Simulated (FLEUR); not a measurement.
# Collinear magnetic orders of EuO with FLEUR, part 2 of 2

Does EuO prefer parallel or opposed moments?

FLEUR MaX-R8.1; PBE with U = 6 eV on Eu f; all-electron FLAPW, Dirac cores, scalar-relativistic bands.

So far, largest spin moment in the muffin-tin sphere (μB): step 2 (run 1 (ferro +)) 6.95.

### 3. Run 2 (antiferro q=(0,1/2,1/2) +-)

Another pattern of signs weighs the neighbour shells otherwise.

This order needs a doubled cell of 4 atoms. The mesh is halved along the doubled vector, so that both cells sample the same points. The k list default-1 (kpts.xml, not shown) is a Γ-centred 10×5×10 mesh.

inp.xml reads:

```
<?xml version="1.0" encoding="UTF-8" standalone="no"?>
<fleurInput fleurInputVersion="0.39">
   <comment>
      EuO
   </comment>
   <calculationSetup>
      <cutoffs Kmax="3.6" Gmax="10.8" GmaxXC="10.8" numbands="0"/>
      <scfLoop itmax="120" minDistance="0.0001" maxIterBroyd="15" imix="Anderson" alpha="0.05" precondParam="0.0" spinf="2.0" sdNocoIR="T"/>
      <coreElectrons ctail="T" frcor="F" kcrel="0" coretail_lmax="0"/>
      <xcFunctional name="pbe" relativisticCorrections="F"/>
      <magnetism jspins="2"/>
      <soc l_soc="F" theta="0.0" phi="0.0" spav="F"/>
      <expertModes spex="0" secvar="F"/>
      <geometryOptimization l_f="F" forcealpha="1.0" forcemix="BFGS" epsdisp="0.00001" epsforce="0.00001"/>
      <ldaU l_linMix="F" mixParam="0.05" spinf="1.0"/>
   </calculationSetup>
   <cell>
      <bzIntegration valenceElectrons="46.0" mode="hist" fermiSmearingEnergy="0.00367493">
         <kPointListSelection listName="default-1"/>
         <xi:include xmlns:xi="http://www.w3.org/2001/XInclude" href="kpts.xml"> </xi:include>
      </bzIntegration>
      <xi:include xmlns:xi="http://www.w3.org/2001/XInclude" href="sym.xml"> </xi:include>
      <bulkLattice scale="1.0">
         <bravaisMatrix>
            <row-1>    0.0000000000000000     4.8602811061649698     4.8602811061649698</row-1>
            <row-2>    9.7205622123299396     0.0000000000000000     9.7205622123299396</row-2>
            <row-3>    9.7205622123299396     4.8602811061649698     4.8602811061649698</row-3>
         </bravaisMatrix>
      </bulkLattice>
   </cell>
   <atomSpecies>
      <species name="Europium (7.000" element="Eu" atomicNumber="63">
         <mtSphere radius="2.8" gridPoints="925" logIncrement="0.014"/>
         <atomicCutoffs lmax="10" lnonsphr="8"/>
         <electronConfig flipSpins="F">
            <coreConfig>(1s1/2) (2s1/2) (2p1/2) (2p3/2) (3s1/2) (3p1/2) (3p3/2) (4s1/2) (3d3/2) (3d5/2) (4p1/2) (4p3/2) (4d3/2) (4d5/2)</coreConfig>
            <valenceConfig>(5s1/2) (5p1/2) (5p3/2) (6s1/2) (4f5/2) (4f7/2)</valenceConfig>
            <stateOccupation state="(4f5/2)" spinUp="3.0" spinDown="0.0"/>
            <stateOccupation state="(4f7/2)" spinUp="4.0" spinDown="0.0"/>
         </electronConfig>
         <energyParameters s="6" p="6" d="5" f="4"/>
         <ldaU l="3" U="6.0" J="0.0" l_amf="F"/>
         <lo type="SCLO" l="0" n="5" eDeriv="0"/>
         <lo type="SCLO" l="1" n="5" eDeriv="0"/>
      </species>
      <species name="Europium (-7.000" element="Eu" atomicNumber="63">
         <mtSphere radius="2.8" gridPoints="925" logIncrement="0.014"/>
         <atomicCutoffs lmax="10" lnonsphr="8"/>
         <electronConfig flipSpins="F">
            <coreConfig>(1s1/2) (2s1/2) (2p1/2) (2p3/2) (3s1/2) (3p1/2) (3p3/2) (4s1/2) (3d3/2) (3d5/2) (4p1/2) (4p3/2) (4d3/2) (4d5/2)</coreConfig>
            <valenceConfig>(5s1/2) (5p1/2) (5p3/2) (6s1/2) (4f5/2) (4f7/2)</valenceConfig>
            <stateOccupation state="(4f5/2)" spinUp="0.0" spinDown="3.0"/>
            <stateOccupation state="(4f7/2)" spinUp="0.0" spinDown="4.0"/>
         </electronConfig>
         <energyParameters s="6" p="6" d="5" f="4"/>
         <ldaU l="3" U="6.0" J="0.0" l_amf="F"/>
         <lo type="SCLO" l="0" n="5" eDeriv="0"/>
         <lo type="SCLO" l="1" n="5" eDeriv="0"/>
      </species>
      <species name="Oxygen (O)" element="O" atomicNumber="8">
         <mtSphere radius="1.71" gridPoints="565" logIncrement="0.019"/>
         <atomicCutoffs lmax="6" lnonsphr="4"/>
         <electronConfig flipSpins="F">
            <coreConfig>(1s1/2)</coreConfig>
            <valenceConfig>(2s1/2) (2p1/2) (2p3/2)</valenceConfig>
            <stateOccupation state="(2p1/2)" spinUp="0.666667" spinDown="0.666667"/>
            <stateOccupation state="(2p3/2)" spinUp="1.333333" spinDown="1.333333"/>
         </electronConfig>
         <energyParameters s="2" p="2" d="3" f="4"/>
      </species>
   </atomSpecies>
   <atomGroups>
      <atomGroup species="Europium (7.000">
         <relPos label="                   1">.0000000000 .0000000000 .0000000000</relPos>
         <force calculate="T" relaxXYZ="TTT"/>
      </atomGroup>
      <atomGroup species="Europium (-7.000">
         <relPos label="                   2">.0000000000 1.000/2.000 .0000000000</relPos>
         <force calculate="T" relaxXYZ="TTT"/>
      </atomGroup>
      <atomGroup species="Oxygen (O)">
         <relPos label="                   3">1.000/2.000 .0000000000 1.000/2.000</relPos>
         <force calculate="T" relaxXYZ="TTT"/>
      </atomGroup>
      <atomGroup species="Oxygen (O)">
         <relPos label="                   4">1.000/2.000 1.000/2.000 1.000/2.000</relPos>
         <force calculate="T" relaxXYZ="TTT"/>
      </atomGroup>
   </atomGroups>
   <output dos="F" band="F" slice="F">
      <bandDOS minEnergy="-.5*Htr" maxEnergy="0.5*Htr" sigma="0.015" storeEVData="T"/>
      <plotting iplot="0" polar="F">
         <plot TwoD="T" vec1="  1.0  0.0  0.0" vec2="  0.0  1.0  0.0" vec3="  0.0  0.0  1.0" zero="  0.0  0.0  0.0" file="plot"/>
      </plotting>
      <moessbauerParams electricFieldGradient="F" isomerShift="F" coreHyperfine="F" valenceHyperfine="F"/>
   </output>
</fleurInput>
```

crystal.txt reads:

```
EuO
&input film=F cartesian=F /
0.00000000000  2.57195000000  2.57195000000
5.14390000000  0.00000000000  5.14390000000
5.14390000000  2.57195000000  2.57195000000
1.8897261246
1.0 1.0 1.0

4
63 0.00000000000  0.00000000000  0.00000000000 : 7.000
63 0.00000000000  0.50000000000  0.00000000000 : -7.000
8 0.50000000000  0.00000000000  0.50000000000
8 0.50000000000  0.50000000000  0.50000000000

&kpt div1=10 div2=5 div3=10 gamma=T /
```

Run with:

```bash
> OMP_NUM_THREADS=1 inpgen -f crystal.txt > inpgen.log  # inp.xml is then edited as shown
> OMP_NUM_THREADS=1 mpirun -n 2 fleur_MPI > fleur.log
```

Log:

```text
[banner, memory and clock lines left out]
Welcome to FLEUR        (www.flapw.de)
      MaX-Release 8.1          (www.max-centre.eu)

 ========== k-point set info ==========
 Selected k-point list: default-1
 k-point list type: mesh
 0 x 0 x 0
 Number of k points: 142

 ------------Calculation Setup---------------------------
 Number of PE/node        :            2
 Number of OMP-threads    :            1
 k-points in parallel     :            2
 pe's per k-point         :            1
 No of k-point loops      :           71
 Eigenvalue solver        :       lapack
 Number of basis functions:          404
 Approximate size of matrices (H+S) per k-point:         0.002 GB
 no density matrix found ... skipping LDA+U
 Reset of history
 Iteration:     1   Distance:      54.29957650 me/bohr^3
 Iteration:     2   Distance:      15.83564988 me/bohr^3
 Iteration:     3   Distance:      13.24688729 me/bohr^3
 Iteration:     4   Distance:      13.69772188 me/bohr^3
 Iteration:     5   Distance:      11.84454423 me/bohr^3
 Iteration:     6   Distance:       5.56852484 me/bohr^3
 Iteration:     7   Distance:       2.41415069 me/bohr^3
 Iteration:     8   Distance:       1.34290672 me/bohr^3
 Iteration:     9   Distance:       0.77223730 me/bohr^3
 Iteration:    10   Distance:       0.26793754 me/bohr^3
 Iteration:    11   Distance:       0.15752080 me/bohr^3
 Iteration:    12   Distance:       0.05931864 me/bohr^3
 Iteration:    13   Distance:       0.01280292 me/bohr^3
 Iteration:    14   Distance:       0.01785935 me/bohr^3
 Iteration:    15   Distance:       0.01181600 me/bohr^3
 Iteration:    16   Distance:       0.00343418 me/bohr^3
 Iteration:    17   Distance:       0.00283227 me/bohr^3
 Iteration:    18   Distance:       0.00136448 me/bohr^3
 Iteration:    19   Distance:       0.00056529 me/bohr^3
 Iteration:    20   Distance:       0.00023864 me/bohr^3
 Iteration:    21   Distance:       0.00012929 me/bohr^3
 Iteration:    22   Distance:       0.00005088 me/bohr^3

 ********************************************************************
 Run finished successfully
 Stop message:
   all done
 ********************************************************************

--- out.xml (last complete iteration) ---
<iteration numberForCurrentRun="   22" overallNumber="   22">
         [... left out ...]
         <bandgap value="0.7643058624" units="eV"/>
         <sumValenceSingleParticleEnergies value="-2.9945992901" units="Htr"/>
         <FermiEnergy value="0.3271609387" units="Htr"/>
         <valenceDensity>
            <mtCharges spin="1">
               <mtCharge atomType="1" total="11.1086297" s="1.0459690" p="2.9490670" d="0.2117908" f="6.8927032"/>
               <mtCharge atomType="2" total="4.1857282" s="1.0383057" p="2.9200309" d="0.1806676" f="0.0374667"/>
               <mtCharge atomType="3" total="2.7252824" s="0.8309831" p="1.8913387" d="0.0024445" f="0.0004269"/>
               <mtCharge atomType="4" total="2.6940007" s="0.8291211" p="1.8611854" d="0.0030644" f="0.0005241"/>
            </mtCharges>
            <mtCharges spin="2">
               <mtCharge atomType="1" total="4.1857282" s="1.0383057" p="2.9200309" d="0.1806676" f="0.0374667"/>
               <mtCharge atomType="2" total="11.1086297" s="1.0459690" p="2.9490670" d="0.2117908" f="6.8927032"/>
               <mtCharge atomType="3" total="2.6940007" s="0.8291211" p="1.8611854" d="0.0030644" f="0.0005241"/>
               <mtCharge atomType="4" total="2.7252824" s="0.8309831" p="1.8913387" d="0.0024445" f="0.0004269"/>
            </mtCharges>
            <spinDependentCharge spin="1" total="23.0000000" interstitial="2.2863591" mtSpheres="20.7136409"/>
            <spinDependentCharge spin="2" total="23.0000000" interstitial="2.2863591" mtSpheres="20.7136409"/>
            <totalCharge value="46.0000000000"/>
         </valenceDensity>
         [... left out ...]
         <magneticMomentsInMTSpheres units="muBohr">
            <globalMagMoment atomType="1" vec="0.00000   0.00000   6.92290"/>
            <localMagMoment atomType="1" vec="0.00000   0.00000   6.92290"/>
            <globalMagMoment atomType="2" vec="0.00000   0.00000  -6.92290"/>
            <localMagMoment atomType="2" vec="0.00000   0.00000  -6.92290"/>
            <globalMagMoment atomType="3" vec="0.00000   0.00000   0.03128"/>
            <localMagMoment atomType="3" vec="0.00000   0.00000   0.03128"/>
            <globalMagMoment atomType="4" vec="0.00000   0.00000  -0.03128"/>
            <localMagMoment atomType="4" vec="0.00000   0.00000  -0.03128"/>
         </magneticMomentsInMTSpheres>
         [... left out ...]
         <totalEnergy value="   -21855.6890226237" units="Htr">
            <sumOfEigenvalues value="   -13412.2033503268">
               <coreElectrons value="-13409.2087510367"/>
               <valenceElectrons value="-2.9945992901"/>
            </sumOfEigenvalues>
            <densityCoulombPotentialIntegral value="-36504.3593961054"/>
            <densityEffectivePotentialIntegral value="-37163.6738675627"/>
            <chargeDenXCDenIntegral value="-504.7203887150"/>
            <FockExchangeEnergyValence value="0.0000000000"/>
            <FockExchangeEnergyCore value="0.0000000000"/>
         [... left out ...]
            <dftUCorrection value="-1.4966104710"/>
            <tkbTimesEntropy value="0.0000608325"/>
            <freeEnergy value="-21855.6890834563"/>
            <extrapolationTo0K value="-21855.6890530400"/>
         </totalEnergy>
         [... left out ...]
         <ldaUDensityMatrixConvergence>
            <distance spin="1" distance="0.000002"/>
            <distance spin="2" distance="0.000002"/>
         </ldaUDensityMatrixConvergence>
         <densityConvergence units="me/bohr^3">
            <chargeDensity spin="1" distance="0.0000343543"/>
            <chargeDensity spin="2" distance="0.0000343543"/>
            <overallChargeDensity distance="0.0000461800"/>
            <spinDensity distance="0.0000508751"/>
         </densityConvergence>
      </iteration>
```

Wall time 5.3 min (2 MPI ranks of AMD EPYC 7R43, shared host); peak memory 0.32 GiB.

Spin moment in the muffin-tin sphere by atom:

```tsv
atom	spin moment in the muffin-tin sphere (μB)
Eu1	6.92
Eu2	-6.92
O3	0.03
O4	-0.03
```

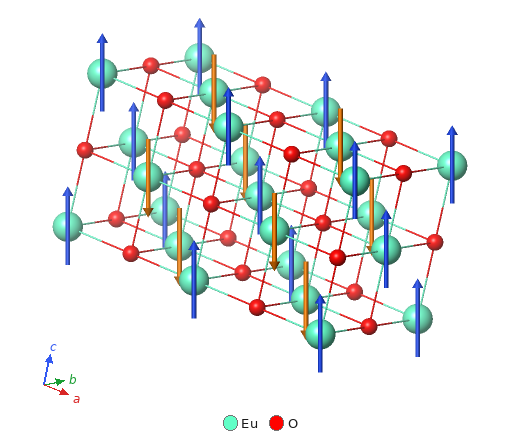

Spin moment in the muffin-tin sphere as arrows, the longest 6.92 μB. Up and down stand for the sign. Arrows give size and sign along the axis of quantisation, drawn up and down the page. The two directions have two colours. 2×1×1 conventional cells are drawn. Some periodic images of atoms are drawn too.

Read from the output:

| Property | Result |
| --- | --- |
| free energy | -594723.5973 eV |
| program's band gap on this mesh (in a metal only a level spacing) | 0.7643 eV |
| net moment | 0 μB |
| final state | antiferromagnetic |

It lies 22.6 meV a seeded atom over the first start, and its largest moment is 6.92 μB against 6.95 μB.

### 4. Order 3, typed as antiferro q=(0,0,1/2) +-

An opposed order shows whether neighbours prefer unlike signs.

The cell is doubled to 4 atoms to hold this order. The mesh is halved along the doubled vector, so that both cells sample the same points. The k list default-1 (kpts.xml, not shown) is a Γ-centred 10×10×5 mesh.

inp.xml: that of step 3 with these lines changed.

```diff
@@ -25,4 +25,4 @@
             <row-1>    0.0000000000000000     4.8602811061649698     4.8602811061649698</row-1>
-            <row-2>    9.7205622123299396     0.0000000000000000     9.7205622123299396</row-2>
-            <row-3>    9.7205622123299396     4.8602811061649698     4.8602811061649698</row-3>
+            <row-2>    4.8602811061649698     0.0000000000000000     4.8602811061649698</row-2>
+            <row-3>    9.7205622123299396     9.7205622123299396     0.0000000000000000</row-3>
          </bravaisMatrix>
@@ -77,3 +77,3 @@
       <atomGroup species="Europium (-7.000">
-         <relPos label="                   2">.0000000000 1.000/2.000 .0000000000</relPos>
+         <relPos label="                   2">.0000000000 .0000000000 1.000/2.000</relPos>
          <force calculate="T" relaxXYZ="TTT"/>
@@ -81,7 +81,4 @@
       <atomGroup species="Oxygen (O)">
-         <relPos label="                   3">1.000/2.000 .0000000000 1.000/2.000</relPos>
-         <force calculate="T" relaxXYZ="TTT"/>
-      </atomGroup>
-      <atomGroup species="Oxygen (O)">
-         <relPos label="                   4">1.000/2.000 1.000/2.000 1.000/2.000</relPos>
+         <relPos label="                   3">1.000/2.000 1.000/2.000 1.000/4.000</relPos>
+         <relPos label="                   4">1.000/2.000 1.000/2.000 -1.000/4.000</relPos>
          <force calculate="T" relaxXYZ="TTT"/>
```

crystal.txt reads:

```
EuO
&input film=F cartesian=F /
0.00000000000  2.57195000000  2.57195000000
2.57195000000  0.00000000000  2.57195000000
5.14390000000  5.14390000000  0.00000000000
1.8897261246
1.0 1.0 1.0

4
63 0.00000000000  0.00000000000  0.00000000000 : 7.000
63 0.00000000000  0.00000000000  0.50000000000 : -7.000
8 0.50000000000  0.50000000000  0.25000000000
8 0.50000000000  0.50000000000  0.75000000000

&kpt div1=10 div2=10 div3=5 gamma=T /
```

Log:

```text
[banner, memory and clock lines left out]
Welcome to FLEUR        (www.flapw.de)
      MaX-Release 8.1          (www.max-centre.eu)

 ========== k-point set info ==========
 Selected k-point list: default-1
 k-point list type: mesh
 0 x 0 x 0
 Number of k points: 142

 [... set-up left out ...]
 no density matrix found ... skipping LDA+U
 Reset of history
 Iteration:     1   Distance:      53.75332900 me/bohr^3
 Iteration:     2   Distance:      15.76078705 me/bohr^3
 Iteration:     3   Distance:      13.20636905 me/bohr^3
[...]
[... left out ...]
            <freeEnergy value="-21855.6892954336"/>
            <extrapolationTo0K value="-21855.6892675095"/>
         </totalEnergy>
         [... left out ...]
         <ldaUDensityMatrixConvergence>
            <distance spin="1" distance="0.000002"/>
            <distance spin="2" distance="0.000002"/>
         </ldaUDensityMatrixConvergence>
         <densityConvergence units="me/bohr^3">
            <chargeDensity spin="1" distance="0.0000516459"/>
            <chargeDensity spin="2" distance="0.0000516459"/>
            <overallChargeDensity distance="0.0000928242"/>
            <spinDensity distance="0.0000453084"/>
         </densityConvergence>
      </iteration>
```

Run time: 4.5 min. Hardware: 2 MPI ranks; peak memory 0.31 GiB.

Spin moment in the muffin-tin sphere by atom:

```tsv
atom	spin moment in the muffin-tin sphere (μB)
Eu1	6.93
Eu2	-6.93
O3	0.00
O4	0.00
```

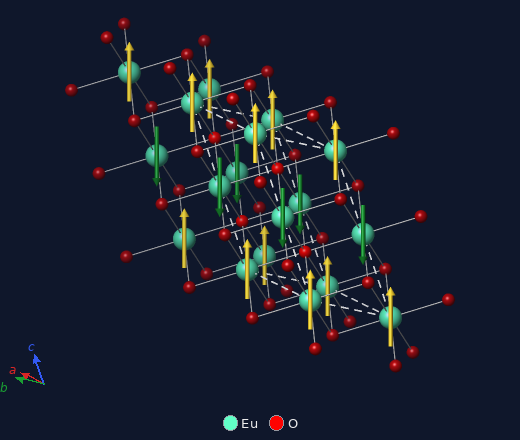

Spin moment in the muffin-tin sphere as arrows, the longest 6.93 μB. Up and down stand for the sign. Arrows give size and sign along the axis of quantisation, drawn up and down the page. The two directions have two colours. 2×1×1 cells are drawn. Some periodic images of atoms are drawn too.

Numbers from this step:

```yaml
free_energy: -594723.6031 eV
program_s_band_gap_on_this_mesh_in_a_metal_only_a_level_spacing: 0.9202 eV
net_moment: 0 μB
final_state: antiferromagnetic
```

It lies 19.7 meV a seeded atom over the first start, and its largest moment is 6.93 μB against 6.95 μB.

### 5. Ranking

Free energies are divided by the number of seeded atoms, so that cells of unlike size compare. Wavevectors q in the names are fractions of the primitive cell's reciprocal vectors.

Orders:

```tsv
start	final state	typed order kept	energy over the lowest (meV a seeded atom)	largest sphere moment (μB)	net moment (μB a primitive cell)	mesh matched	CPU time (s)
ferro +	ferromagnetic, with opposed induced moments	yes	0	6.951	7	yes	63.46
antiferro q=(0,1/2,1/2) +-	antiferromagnetic	yes	22.6	6.923	0	yes	630.8
antiferro q=(0,0,1/2) +-	antiferromagnetic	yes	19.71	6.933	0	yes	534
```

### 6. Summary of results

| Property | Result |
| --- | --- |
| lowest state found | ferromagnetic (typed ferro +) |
| largest site spin moment | 6.95 μB |
| next finished state | antiferromagnetic, 19.7 meV a seeded atom higher |

In words: The lowest state found is ferromagnetic, reached from the start ferro +, with moments up to 6.95 μB. The next finished state costs 20 meV a seeded atom. Only 3 starts were tried; other patterns of signs, canted and longer-period orders were not. The f shell is half filled, so the spin-only picture is fair.

[Logs and program files are shortened in this print: banners, set-up blocks, solver, clock and traceback lines can be left out without a mark of their own.]

[Logs are printed without paths, hosts, clocks, repeated set-up lines and the standing remarks that a program may print on its own settings, such as how far it seeks lower states.]

[Hosts, paths, dates, database ids (printed as entryN), source tags and the programs' standing remarks are cut or masked in the printed files.]

[Where a cell is said to come from a database of computed structures, the database is the Materials Project.]
